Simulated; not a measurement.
ZrPbO3 (5 atoms in the cell), run with an electronic-structure code.

```
crystal:
  lattice:
    - [2.9664257912, 1.7126667291, 2.4693653885]
    - [-2.9664257912, 1.7126667291, 2.4693653885]
    - [0.0, -3.4253334582, 2.4693653885]
  atoms:
    - { symbol: Zr, position: [0.5114443052, 0.5114443052, 0.5114443052] }
    - { symbol: Pb, position: [0.9578877606, 0.9578877606, 0.9578877606] }
    - { symbol: O, position: [0.5535818663, 0.5535818663, 0.0305828584] }
    - { symbol: O, position: [0.5535818663, 0.0305828584, 0.5535818663] }
    - { symbol: O, position: [0.0305828584, 0.5535818663, 0.5535818663] }
basis:
  ecutwfc: 500
kpoints:
  mp_grid: { grid: [6, 6, 6] }
hamiltonian:
  xc: r2scan
scf:
  occupations: { method: fermi_dirac, width: 2.0 }
  max_iter: 100
output:
  forces: true
  eigenvalues: true
  stress: true
```

Launched with:
```bash
dft run input.yaml --threads 1 --pin off --max-ram 2560MiB --backend cpu --events-out ev --progress --plain --runs-dir out
```

How does the iteration go?

It converged, after 9 iterations. The residual falls at every step. The input holds a fault (a smearing of electronvolts). The SCF closed all the same, which doesn't make the results meaningful for the real system.

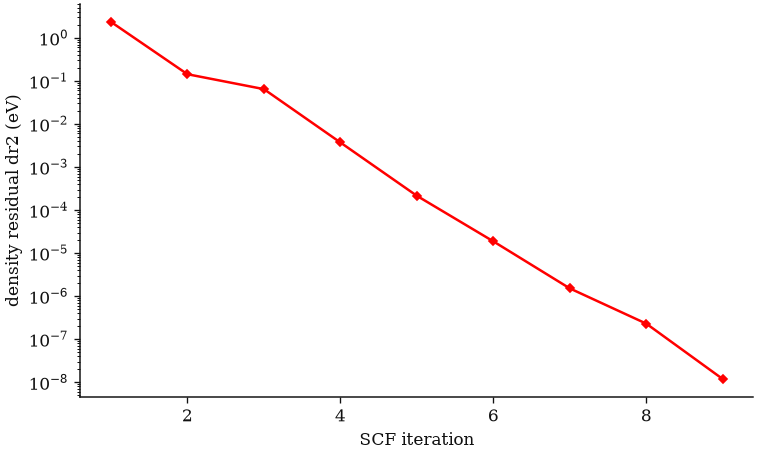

SCF iterations of a calculation: density residual dr2. The starting density is a sum of atomic densities corrected by a trained network.

Time and hardware: the run behind this (5 atoms in its input) took 35 s of wall time on one thread of Arm Neoverse V2, with a peak memory of 0.51 GiB. The host was shared, so the time is rough. The program was a development build.
